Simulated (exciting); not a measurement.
# CdTe (F-43m) in exciting: notebook

The runs below take CdTe through band structure, optical spectrum, with WC, WC+TS, LDA+D2.

Program: exciting sodium. These are calculated values, not measurements. Logs are shortened: lines on timing, memory, paths and dates and some standing lists are left out, and cuts for length are marked.

## 1. The crystal as given

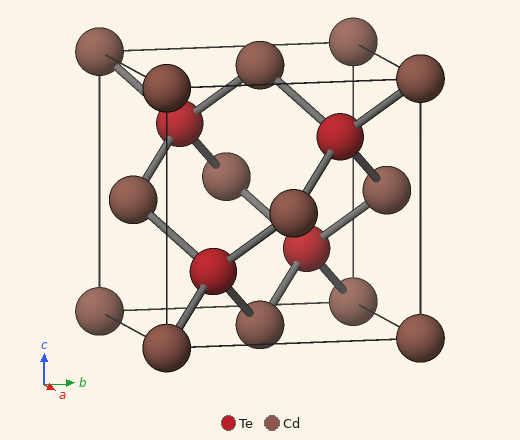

The structure, seen slightly off an axis (tellurium red, cadmium brown).

## 2. Band structure, WC, spin-orbit coupling, no magnetisation (volume scaled by 1.04)

The input, input.xml:

```xml
<input>
  <title>CdTe</title>
  <structure speciespath="./" tshift="false">
    <crystal scale="1.88972612463">
      <basevect>0.000000000000 3.247175889200 3.247175889200</basevect>
      <basevect>3.247175889200 0.000000000000 3.247175889200</basevect>
      <basevect>3.247175889200 3.247175889200 0.000000000000</basevect>
    </crystal>
    <species speciesfile="Te.xml" rmt="2.3">
      <atom coord="0.750000000000 0.750000000000 0.750000000000"/>
    </species>
    <species speciesfile="Cd.xml" rmt="2.3">
      <atom coord="0.000000000000 0.000000000000 0.000000000000"/>
    </species>
  </structure>
  <groundstate do="fromscratch" ngridk="5 5 5" rgkmax="8" gmaxvr="14" lmaxapw="10" lmaxmat="10" lmaxvr="8" stype="Fermi Dirac" swidth="0.00183747" nempty="20" ValenceRelativity="iora*" epsengy="1e-05" epspot="1e-05" maxscl="60" outputlevel="normal" vkloff="0.25 0.25 0.25">
    <libxc exchange="XC_GGA_X_WC" correlation="XC_GGA_C_PBE"/>
    <spin spinorb="true"/>
  </groundstate>
  <properties>
    <bandstructure>
      <plot1d>
        <path steps="120">
          <point coord="0 0 0" label="G"/>
          <point coord="0.5 0 0.5" label="X"/>
          <point coord="0.5 0.25 0.75" label="W"/>
          <point coord="0.375 0.375 0.75" label="K"/>
          <point coord="0 0 0" label="G"/>
          <point coord="0.5 0.5 0.5" label="L"/>
          <point coord="0.625 0.25 0.625" label="U"/>
          <point coord="0.5 0.25 0.75" label="W"/>
          <point coord="0.5 0.5 0.5" label="L"/>
          <point coord="0.375 0.375 0.75" label="K" breakafter="true"/>
          <point coord="0.625 0.25 0.625" label="U"/>
          <point coord="0.5 0 0.5" label="X"/>
        </path>
      </plot1d>
    </bandstructure>
    <chargedensityplot>
      <plot3d>
        <box grid="23 23 23">
          <origin coord="0 0 0"/>
          <point coord="1 0 0"/>
          <point coord="0 1 0"/>
          <point coord="0 0 1"/>
        </box>
      </plot3d>
    </chargedensityplot>
    <elfplot>
      <plot3d>
        <box grid="23 23 23">
          <origin coord="0 0 0"/>
          <point coord="1 0 0"/>
          <point coord="0 1 0"/>
          <point coord="0 0 1"/>
        </box>
      </plot3d>
    </elfplot>
    <exccplot>
      <plot3d>
        <box grid="23 23 23">
          <origin coord="0 0 0"/>
          <point coord="1 0 0"/>
          <point coord="0 1 0"/>
          <point coord="0 0 1"/>
        </box>
      </plot3d>
    </exccplot>
  </properties>
</input>
```

Potentials or basis: all-electron LAPW+lo, shipped species files, valence relativity iora*.

Started as:

```console
OMP_NUM_THREADS=1 exciting_smp
```

INFO.OUT:

```text
================================================================================
EXCITING SODIUM started
[... 10 lines left out ...]

 Lattice vectors (cartesian) :
      0.0000000000      6.1362731091      6.1362731091
      6.1362731091      0.0000000000      6.1362731091
      6.1362731091      6.1362731091      0.0000000000

 Reciprocal lattice vectors (cartesian) :
     -0.5119708001      0.5119708001      0.5119708001
      0.5119708001     -0.5119708001      0.5119708001
      0.5119708001      0.5119708001     -0.5119708001

 Unit cell volume                           :     462.1085858143
 Brillouin zone volume                      :       0.5367790624

 Species :    1 (Te)
     parameters loaded from                 :    Te.xml
     name                                   :    tellurium
     nuclear charge                         :     -52.00000000
     electronic charge                      :      52.00000000
     atomic mass                            :  232600.57070000
     muffin-tin radius                      :       2.30000000
     # of radial points in muffin-tin       :     400

     atomic positions (lattice) :
       1 :   0.75000000  0.75000000  0.75000000

 Species :    2 (Cd)
     parameters loaded from                 :    Cd.xml
     name                                   :    cadmium
     nuclear charge                         :     -48.00000000
     electronic charge                      :      48.00000000
     atomic mass                            :  204912.71750000
     muffin-tin radius                      :       2.30000000
     # of radial points in muffin-tin       :     400

     atomic positions (lattice) :
       1 :   0.00000000  0.00000000  0.00000000

 Total number of atoms per unit cell        :       2

 Spin treatment                             :    spin-polarised
 Spin-orbit coupling is included
 Global magnetic field (cartesian) :        0.00000000   0.00000000   0.00000000
 non-collinear magnetisation

 Number of Bravais lattice symmetries       :      48
 Number of crystal symmetries               :      24

 k-point grid                               :       5    5    5
 k-point offset :       0.250000  0.250000  0.250000
 Total number of k-points                   :      35
 k-point set is reduced with crystal symmetries

 R^MT_min * |G+k|_max (rgkmax)              :       8.00000000
 Species with R^MT_min                      :       1 (Te)
 Maximum |G+k| for APW functions            :       3.47826087
 Maximum |G| for potential and density      :      14.00000000

 G-vector grid sizes                        :      40    40    40
 Total number of G-vectors                  :   21547

 Maximum angular momentum used for
     APW functions                          :      10
     computing H and O matrix elements      :      10
     potential and density                  :       8
     inner part of muffin-tin               :       2

 Total nuclear charge                       :    -100.00000000
 Total electronic charge                    :     100.00000000
 Total core charge                          :      66.00000000
 Total valence charge                       :      34.00000000

 Number of empty states                     :      20
 Total number of valence states             :      76

 Maximum Hamiltonian size                   :     361
 Maximum number of plane-waves              :     335
 Total number of local-orbitals             :      26

 Exchange-correlation type                  :     100
     libxc; exchange: Wu & Cohen; correlation: Perdew, Burke & Ernzerhof (see libxc for references)

 Smearing scheme                            :    Fermi-Dirac
[... 19 lines left out ...]
+ SCF iteration number :    1                                                  +
++++++++++++++++++++++++++++++++++++++++++++++++++++++++++++++++++++++++++++++++
 Total energy                               :    -12388.35592273
 _______________________________________________________________
 Fermi energy                               :         0.14517941
 Kinetic energy                             :     13055.91614521
 Coulomb energy                             :    -25114.89302829
 Exchange energy                            :      -324.00151055
 Correlation energy                         :        -5.37752910
 No external B-field energy in total energy

 DOS at Fermi energy (states/Ha/cell)       :         0.00187570

 Electron charges :
     core                                   :        66.00000000
     core leakage                           :         0.00336295
     valence                                :        34.00000000
     interstitial                           :         4.96473814
     charge in muffin-tin spheres :
                  atom     1    Te          :        49.17454542
                  atom     2    Cd          :        45.86071644
     total charge in muffin-tins            :        95.03526186
     total charge                           :       100.00000000

 Moments :
     interstitial                 :    -0.00000000     0.00000000    -0.00000000
     moment in muffin-tin spheres :
         atom     1    Te         :    -0.00000000     0.00000000    -0.00000000
         atom     2    Cd         :     0.00000000    -0.00000000    -0.00000000
     total moment in muffin-tins  :    -0.00000000    -0.00000000    -0.00000000
     total moment                 :    -0.00000000     0.00000000    -0.00000000

++++++++++++++++++++++++++++++++++++++++++++++++++++++++++++++++++++++++++++++++
+ SCF iteration number :    2                                                  +
++++++++++++++++++++++++++++++++++++++++++++++++++++++++++++++++++++++++++++++++
 Total energy                               :    -12390.43875909
 _______________________________________________________________
 Fermi energy                               :         0.14471859
 Kinetic energy                             :     13054.55653737
 Coulomb energy                             :    -25115.56240136
 Exchange energy                            :      -324.05420307
 Correlation energy                         :        -5.37869202
 No external B-field energy in total energy

 DOS at Fermi energy (states/Ha/cell)       :         0.00561081

 Electron charges :
     core                                   :        66.00000000
     core leakage                           :         0.00334967
     valence                                :        34.00000000
     interstitial                           :         4.96094692
     charge in muffin-tin spheres :
                  atom     1    Te          :        49.10696294
                  atom     2    Cd          :        45.93209014
     total charge in muffin-tins            :        95.03905308
     total charge                           :       100.00000000

 Moments :
     interstitial                 :    -0.00000000    -0.00000000     0.00000000
     moment in muffin-tin spheres :
         atom     1    Te         :     0.00000000    -0.00000000     0.00000000
         atom     2    Cd         :     0.00000000     0.00000000    -0.00000000
     total moment in muffin-tins  :     0.00000000    -0.00000000    -0.00000000
     total moment                 :    -0.00000000    -0.00000000     0.00000000

 RMS change in effective potential (target) :  0.241456E-01  ( 0.100000E-04)
 Absolute change in total energy   (target) :   2.08284      ( 0.100000E-04)
 Charge distance                   (target) :  0.180670E-02  ( 0.100000E-04)
[... 433 lines left out ...]
 Moments :
     interstitial                 :    -0.00000000    -0.00000000    -0.00000000
     moment in muffin-tin spheres :
         atom     1    Te         :    -0.00000000    -0.00000000    -0.00000000
         atom     2    Cd         :     0.00000000    -0.00000000    -0.00000000
     total moment in muffin-tins  :     0.00000000    -0.00000000    -0.00000000
     total moment                 :    -0.00000000    -0.00000000    -0.00000000

 RMS change in effective potential (target) :  0.291646E-07  ( 0.100000E-04)
 Absolute change in total energy   (target) :  0.499917E-05  ( 0.100000E-04)
 Charge distance                   (target) :  0.317101E-08  ( 0.100000E-04)

++++++++++++++++++++++++++++++++++++++++++++++++++++++++++++++++++++++++++++++++
+ SCF iteration number :   15                                                  +
++++++++++++++++++++++++++++++++++++++++++++++++++++++++++++++++++++++++++++++++
 Total energy                               :    -12391.49232937
 _______________________________________________________________
 Fermi energy                               :         0.13902551
 Kinetic energy                             :     13053.13952514
 Coulomb energy                             :    -25115.18918341
 Exchange energy                            :      -324.06340083
 Correlation energy                         :        -5.37927027
 No external B-field energy in total energy

 DOS at Fermi energy (states/Ha/cell)       :         0.01553559

 Electron charges :
     core                                   :        66.00000000
     core leakage                           :         0.00332909
     valence                                :        34.00000000
     interstitial                           :         4.96458870
     charge in muffin-tin spheres :
                  atom     1    Te          :        49.05778623
                  atom     2    Cd          :        45.97762507
     total charge in muffin-tins            :        95.03541130
     total charge                           :       100.00000000

 Moments :
     interstitial                 :    -0.00000000    -0.00000000    -0.00000000
     moment in muffin-tin spheres :
         atom     1    Te         :    -0.00000000    -0.00000000    -0.00000000
         atom     2    Cd         :     0.00000000     0.00000000    -0.00000000
     total moment in muffin-tins  :     0.00000000     0.00000000    -0.00000000
     total moment                 :    -0.00000000    -0.00000000    -0.00000000

 RMS change in effective potential (target) :  0.237457E-07  ( 0.100000E-04)
 Absolute change in total energy   (target) :  0.686987E-06  ( 0.100000E-04)
 Charge distance                   (target) :  0.410291E-09  ( 0.100000E-04)

++++++++++++++++++++++++++++++++++++++++++++++++++++++++++++++++++++++++++++++++
| Convergency criteria checked for the last 2 iterations                       +
| Convergence targets achieved. Performing final SCF iteration                 +
++++++++++++++++++++++++++++++++++++++++++++++++++++++++++++++++++++++++++++++++
 Total energy                               :    -12391.49232903
 _______________________________________________________________
 Fermi energy                               :         0.13902551
 Kinetic energy                             :     13053.13952526
 Coulomb energy                             :    -25115.18918319
 Exchange energy                            :      -324.06340082
 Correlation energy                         :        -5.37927027
 No external B-field energy in total energy

 DOS at Fermi energy (states/Ha/cell)       :         0.01553560

 Electron charges :
     core                                   :        66.00000000
     core leakage                           :         0.00332909
     valence                                :        34.00000000
     interstitial                           :         4.96458870
     charge in muffin-tin spheres :
                  atom     1    Te          :        49.05778623
                  atom     2    Cd          :        45.97762507
     total charge in muffin-tins            :        95.03541130
     total charge                           :       100.00000000

 Moments :
     interstitial                 :    -0.00000000     0.00000000    -0.00000000
     moment in muffin-tin spheres :
         atom     1    Te         :    -0.00000000     0.00000000     0.00000000
         atom     2    Cd         :    -0.00000000    -0.00000000     0.00000000
     total moment in muffin-tins  :    -0.00000000    -0.00000000     0.00000000
     total moment                 :    -0.00000000     0.00000000    -0.00000000

++++++++++++++++++++++++++++++++++++++++++++++++++++++++++++++++++++++++++++++++
[... 12 lines left out ...]
| EXCITING SODIUM stopped                                                      =
================================================================================
```

It took 6.8 min on 1 thread of Arm Neoverse V1, shared host; peak memory 0.22 GiB.

Results:

| Quantity | Value |
| --- | --- |
| Band gap on the k mesh | 0.70 eV, direct |
| Band gap along the path | 0.32 eV, direct |
| All electrons inside the program's atomic spheres | Te 49.06; Cd 45.98 (radii Te 2.3, Cd 2.3 bohr) |

Levels at the corners of the path, in eV from the valence-band top:
```tsv
point	band 32	band 33	band 34	band 35	band 36	band 37
Γ	0.00	0.00	0.00	0.32	0.32	4.07
X	-2.30	-1.97	-1.97	2.24	2.24	2.33
W	-2.44	-2.43	-2.40	3.68	4.08	4.32
K	-2.72	-1.81	-1.78	2.52	2.55	4.06
Γ	0.00	0.00	0.00	0.32	0.32	4.07
L	-1.31	-0.80	-0.80	1.43	1.43	4.81
U	-2.72	-1.81	-1.78	2.52	2.55	4.06
W	-2.44	-2.43	-2.40	3.68	4.08	4.32
L	-1.31	-0.80	-0.80	1.43	1.43	4.81
K	-2.72	-1.81	-1.78	2.52	2.55	4.06
U	-2.72	-1.81	-1.78	2.52	2.55	4.06
X	-2.30	-1.97	-1.97	2.24	2.24	2.33
```

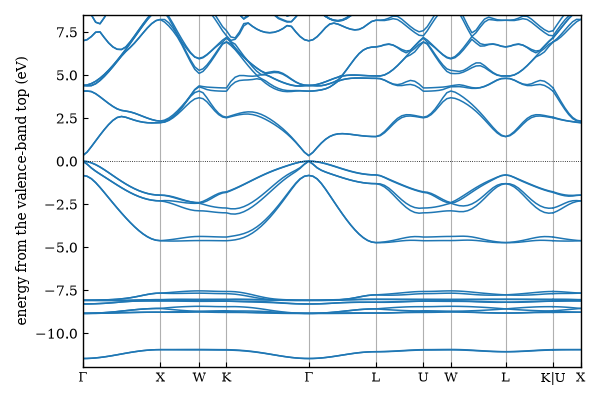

Bands along the path. Deeper bands lie below the picture.

The maps below are laid out on the conventional cell.

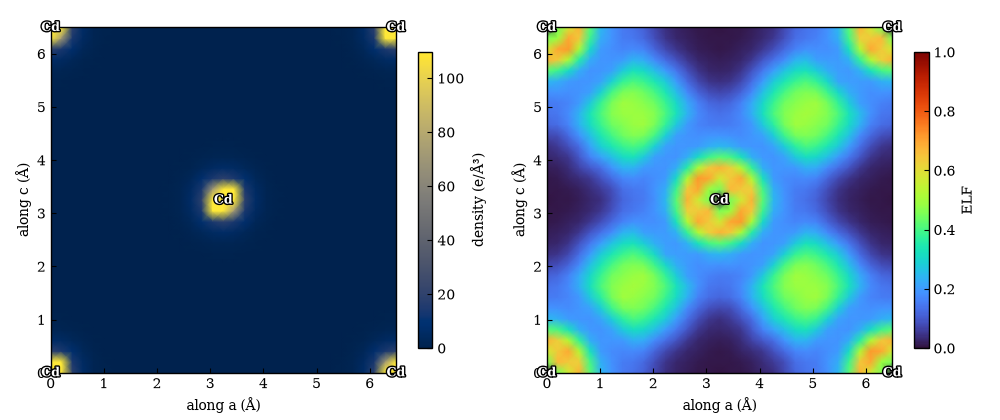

Density (left) and ELF (right) in the ac plane at y = 0.000 (fractional), which holds Cd. Only atoms in the plane are labelled; the density scale stops at 109.69 e/Å³.

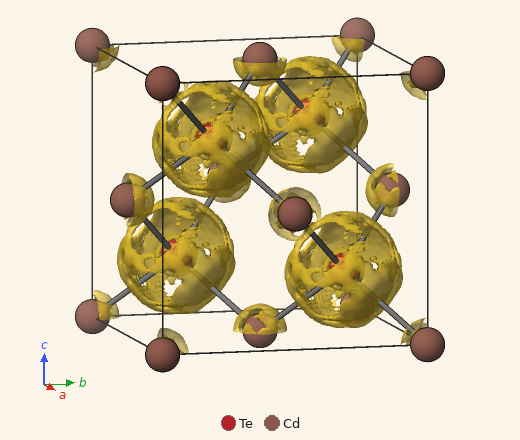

Surface of ELF = 0.64, just under the lower of the main maxima, in one cell; it is cut at the cell's faces.

ELF peaks at 0.72 in the shell around Te, 0.5 Å from Te; 0.70 on the Te–Cd line, 1.3 Å from Te; 0.69 beside Te, off the lines to its neighbours, 1.3 Å from Te.

Caveat: total energies with spin-orbit coupling aren't reliable in this program, so none is listed and the log's shouldn't be used; the mesh misses the band edges, which the band path finds closer together.

(Part 1 of 3 ends here.)
